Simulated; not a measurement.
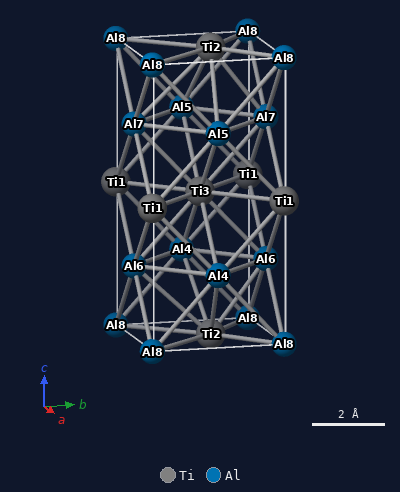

*The structure as given in the input (ball-and-stick view of the cell of the calculation, seen slightly off an axis; atoms are numbered from 1 in the order of the input). An atom can appear more than once, as a periodic image.*

## Single-point calculation of Ti$_{3}$Al$_{5}$

Ti$_{3}$Al$_{5}$ (P1, 8 atoms in the cell), computed with DFT LDA, scalar-relativistic, plane waves, PAW, no spin polarisation.

The structure derives from a Materials Project entry. It belongs to a series of runs on one base structure; here: atom 2 moved 0.30 A. Figures and captions count atoms from 1; the log counts them from 0 in places.

## Input file
```yaml
crystal:
  lattice:
    - [3.8441707532, 0.0, 0.0]
    - [0.0, 3.8441707532, 0.0]
    - [0.0, 0.0, 8.2232594287]
  atoms:
    - { symbol: Ti, position: [-0.0031996232, -0.0091903247, 0.4996826163] }
    - { symbol: Ti, position: [0.5223973627, 0.564332273, 0.0022216857] }
    - { symbol: Ti, position: [0.4968003768, 0.4908096753, 0.4996826163] }
    - { symbol: Al, position: [-0.0031996232, 0.4908096753, 0.252114779] }
    - { symbol: Al, position: [-0.0031996232, 0.4908096753, 0.7472504536] }
    - { symbol: Al, position: [0.4968003768, -0.0091903247, 0.252114779] }
    - { symbol: Al, position: [0.4968003768, -0.0091903247, 0.7472504536] }
    - { symbol: Al, position: [-0.0031996232, -0.0091903247, -0.0003173837] }
basis:
  ecutwfc: 420
kpoints:
  mp_grid: { grid: [10, 10, 4] }
hamiltonian:
  xc: lda
scf:
  occupations: { method: gaussian, width: 0.15 }
output:
  forces: true
  stress: true
  eigenvalues: true
```

Launch command:
```bash
dft run input.yaml --threads 2 --pin off --max-ram 5120MiB --backend cpu --events-out ev --progress --plain --runs-dir out
```

## Output
```
Engine: dft, aarch64-unknown-linux-gnu
Pseudopotentials: kind: paw
Pseudopotential: Ti, paw, valence charge 12, recommended cutoff 420 eV (normal), Ti.paw
Pseudopotential: Al, paw, valence charge 3, recommended cutoff 420 eV (normal), Al.paw
Functional definition: SPW92
  exchange = slater_x
  correlation = pw_c
Crystal: 8 atoms, lattice volume = 121.520 Å³
Basis set: ecut = 420 eV, 2379 PW (Γ)
Bands: 34, of which v1, the nominal top of the filled ones, is band 26 counted from 1 (25 counted from 0)
Symmetry: 1 space group operations
Space group: P1 (ITA 1), of the structure as read, at distance tolerance 5.0e-5 Å
k-points: 204 of 400 (time reversal used)
Non-local potential: Ti, projectors of the file, l = 0: 3, l = 1: 2, l = 2: 3, l = 3: 1
Non-local potential: Al, projectors of the file, l = 0: 2, l = 1: 2, l = 2: 1
PAW form: soft (Blöchl's): semilocal exchange-correlation on the pseudo side does not see the compensation charge
PAW frozen core: Ti, regenerated for the run's functional, and the local potential with it (the file was generated under x = pbe(κ = 0.804, μ = 0.2195149727645171), c = pbe(β = 0.06672455060314922))
PAW frozen core: Al, regenerated for the run's functional, and the local potential with it (the file was generated under x = pbe(κ = 0.804, μ = 0.2195149727645171), c = pbe(β = 0.06672455060314922))
PAW one-centre angular grid: Ti, 590 points (default); XC on 64 Gauss nodes
PAW one-centre angular grid: Al, 110 points (default); XC on 64 Gauss nodes
Initial density: superposition of atomic densities (neutral atoms: chi_scale 0, normalization atom), corrected by the library's trained network
Initial wavefunctions: pseudopotential atomic-orbital guess
Functional: x = slater, c = lda
SCF iter   1: F=—  HF=-9918.231691 eV  |F-HF|=—  |Δ(HF+E_count)|=         —  Δρ=1.28e-2  dr2=6.50e-1  ethr=1.77e-3  ⟨swp⟩=6.4  Hψ=31713  notcnv=0
preconditioner: auto → Kerker (q_TF=auto, 2.361 Å⁻¹)  [metal: Δε(μ)=0.004 eV  Ē_g=4.724 eV  σ=0.150 eV  W_gap=0.01  n_scr=30 (ndim 8)  ℏωp=17.5 eV  f_vac=0.000  D(μ)=4.99/eV (n_scr^D=38)]
SCF iter   2: F=—  HF=-9918.200882 eV  |F-HF|=—  |Δ(HF+E_count)|=   3.08e-2  Δρ=6.20e-3  dr2=1.61e-1  ethr=1.27e-3  ⟨swp⟩=1.0  Hψ=8568  notcnv=0  defer=2
SCF iter   3: F=—  HF=-9918.190224 eV  |F-HF|=—  |Δ(HF+E_count)|=   1.07e-2  Δρ=7.51e-4  dr2=7.87e-4  ethr=3.16e-4  ⟨swp⟩=2.0  Hψ=6984  notcnv=0  defer=2
SCF iter   4: F=—  HF=-9918.190056 eV  |F-HF|=—  |Δ(HF+E_count)|=   1.68e-4  Δρ=1.92e-4  dr2=5.81e-5  ethr=1.54e-6  ⟨swp⟩=2.0  Hψ=8585  notcnv=0  defer=2
SCF iter   5: F=—  HF=-9918.190037 eV  |F-HF|=—  |Δ(HF+E_count)|=   1.92e-5  Δρ=5.60e-5  dr2=5.88e-6  ethr=1.14e-7  ⟨swp⟩=2.6  Hψ=11900  notcnv=0  defer=101
SCF iter   6: F=—  HF=-9918.190036 eV  |F-HF|=—  |Δ(HF+E_count)|=   1.22e-6  Δρ=1.52e-5  dr2=4.28e-7  ethr=1.15e-8  ⟨swp⟩=2.8  Hψ=11579  notcnv=0  defer=101
SCF iter   7: F=-9918.190035 eV  HF=-9918.190035 eV  |F-HF|=1.94e-8  |Δ(HF+E_count)|=   1.03e-7  Δρ=4.53e-6  dr2=2.44e-8  ethr=1.96e-10  ⟨swp⟩=9.1  Hψ=28695  notcnv=0
SCF 1 converged in 7 iterations: F = -9918.190035 eV  dr2 = 2.44e-8
  greatest PAW one-centre occupation: 0.999 electrons in one spin orbital (limit 2), on the Ti atom at site 0 (counted from 0), in its partial waves of l = 0
```

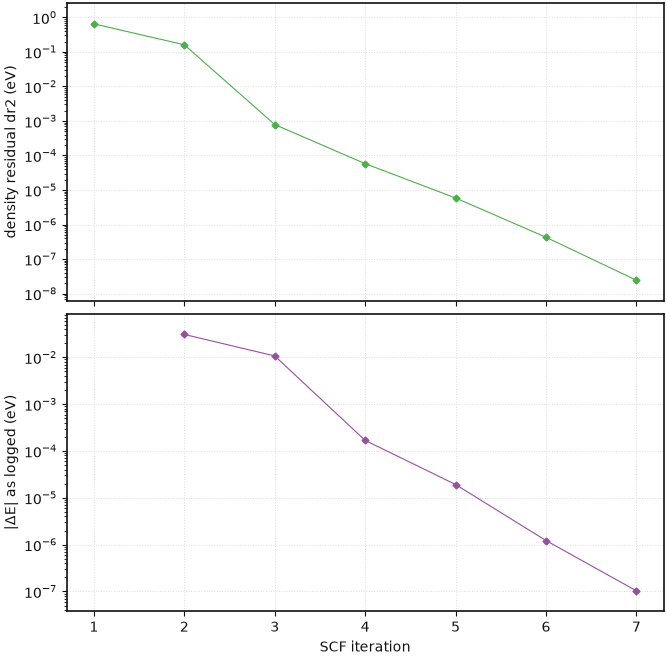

*Convergence of the self-consistent field: density residual dr2 and size of the energy change against the SCF iteration.*

The residual falls at every step.

```
SCF converged after 7 iterations
Free energy (F): -9918.190035 eV
Harris-Foulkes:  -9918.190035 eV  (|F-HF|=1.94e-8)
Internal energy: -9918.129224 eV  (E = F + TS)
E sigma→0 (E₀):  -9918.159630 eV
Entropy (-TS):   -0.060812 eV (-7.601 meV/atom)
Fermi energy:    10.762656 eV
--- Per-component energies (eV) ---
  E_band       = -455.435060
  E_kinetic    = 946.350813
  E_local      = -3666.270771  (includes V_loc(G=0)·N_el)
  E_nonlocal   = 95.492602
  E_hartree    = 1613.721027
  E_xc         = -492.265584
  E_vxc        = -518.539057  (∫ρ·V_xc dr)
  E_paw        = -5217.283903  (= ΣΔE_a)
  E_vpaw       = -539.903868  (= ΣTr[D̂ρ^β])
  E_aug_tail   = 0.000284  (compensation charges beyond the density's cutoff)
  E_ewald      = -3199.130126
  E_core_change = 1.256434  (= ΣΔE_core)
  E_smearing   = -0.060812  (= −TS)
  E_closure    = 0.000000  (closes the sum)
  Σ components = -9918.190035   (vs F -9918.190035, Δ=0.00e0)
--- Forces (eV/Å), atoms counted from 1 ---
  atom   1  Ti     0.08040319     0.23664667     0.05437528
  atom   2  Ti    -1.15636544    -3.05952639    -0.17414582
  atom   3  Ti     0.00587170     0.03248216    -0.06594339
  atom   4  Al     0.13558647     0.20638430     0.07567825
  atom   5  Al     0.11247259     0.21010967     0.00681243
  atom   6  Al     0.06502671     0.43136646     0.20915128
  atom   7  Al     0.06775102     0.36121719    -0.09828035
  atom   8  Al     0.68923953     1.58128569    -0.00764757
  max |Σ_I F_I| component: 3.43e-5 eV/Å
--- Stress (GPa, compression-positive) ---
        1.888669       0.874544       0.033718
        0.874544       1.883263       0.125095
        0.033718       0.125095       0.980493
  P = ⅓ Tr σ = 1.5841 GPa (15.841 kbar)
--- Band table (eV; the first three rows and the last of 204) ---
  k-point 0: bands = ["-45.1576", "-45.1221", "-44.7759", "-21.8580", "-21.8381", "-21.8367", "-21.7916", "-21.7838", "-21.7777", "-21.4573", "-21.2017", "-21.1998", "0.8040", "2.4913", "4.2307", "7.6570", "8.3691", "8.7282", "8.7556", "8.7881", "9.1959", "9.8627", "9.9043", "10.0467", "10.6246", "10.8725", "10.9434", "11.4394", "11.7801", "13.0071", "13.0623", "13.0811", "13.1156", "13.5013"]
  k-point 1: bands = ["-45.1576", "-45.1221", "-44.7759", "-21.8576", "-21.8381", "-21.8367", "-21.7916", "-21.7841", "-21.7778", "-21.4573", "-21.2017", "-21.1998", "0.9185", "2.1106", "4.8258", "7.4546", "7.6820", "8.5894", "8.7903", "8.9330", "9.7306", "9.8029", "9.8664", "9.9037", "10.7350", "11.0388", "11.1604", "11.4751", "11.6154", "12.7954", "13.0439", "13.1022", "13.1517", "13.2886"]
  k-point 2: bands = ["-45.1576", "-45.1221", "-44.7759", "-21.8572", "-21.8381", "-21.8367", "-21.7916", "-21.7845", "-21.7778", "-21.4573", "-21.2017", "-21.1998", "1.1025", "1.7393", "5.6936", "6.4623", "7.7094", "8.5069", "8.8283", "9.0394", "9.6133", "9.6805", "9.9044", "10.3150", "10.7012", "11.0914", "11.1812", "11.5014", "11.9097", "12.3797", "12.7295", "13.0814", "13.0879", "13.2991"]
  k-point 203: bands = ["-45.1551", "-45.0934", "-44.8005", "-21.9358", "-21.9346", "-21.8324", "-21.8161", "-21.8019", "-21.7788", "-21.4722", "-21.1447", "-21.1430", "4.8060", "5.5296", "5.5454", "6.1188", "6.2339", "6.3459", "6.6443", "6.8170", "8.3307", "8.3746", "9.6959", "9.7487", "9.7497", "10.0711", "10.2950", "12.0771", "12.1913", "12.4770", "12.6321", "12.8255", "13.0466", "13.1400"]
```

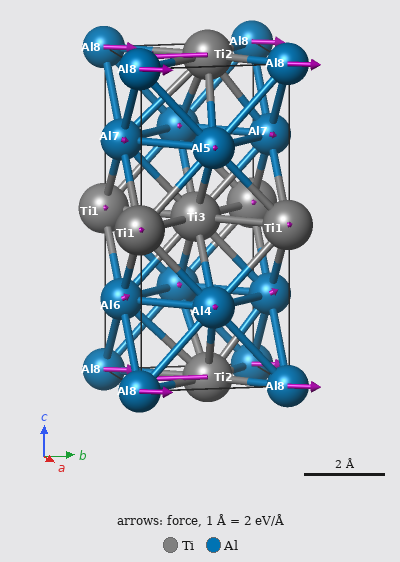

*Forces on the atoms as pink arrows (ball-and-stick view of the cell of the calculation, seen slightly off an axis; atoms are numbered from 1 in the order of the input); the smallest are left out.*

The largest act on Ti2 (3.28 eV/Å); Al8 (1.72 eV/Å). The geometry is not a stationary point of this energy.

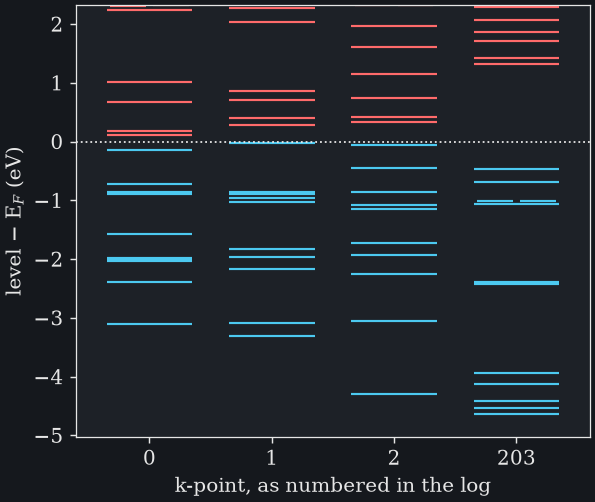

*Kohn–Sham levels near the Fermi level (dotted) at the few k-points that the log prints; levels within 0.02 eV of each other stand side by side.*

The system is metallic on the full mesh.

## Results in brief

| quantity | value |
| --- | --- |
| outcome | converged |
| space group (tolerance 0.01 Å) | P1 (1) |
| electrons treated | 51 |
| free energy | −9918.1900 eV |
| Fermi energy | 10.763 eV |
| gap on the k-point mesh | none (metallic) |
| pressure | 1.58 GPa |
| largest force (length of the vector) | 3.275 eV/Å |
| hardware | 2 threads of Arm Neoverse V2, 24 GiB of memory available, shared host |
| wall time | 30 s (CPU time 60 s) |
| peak memory | 0.81 GiB |
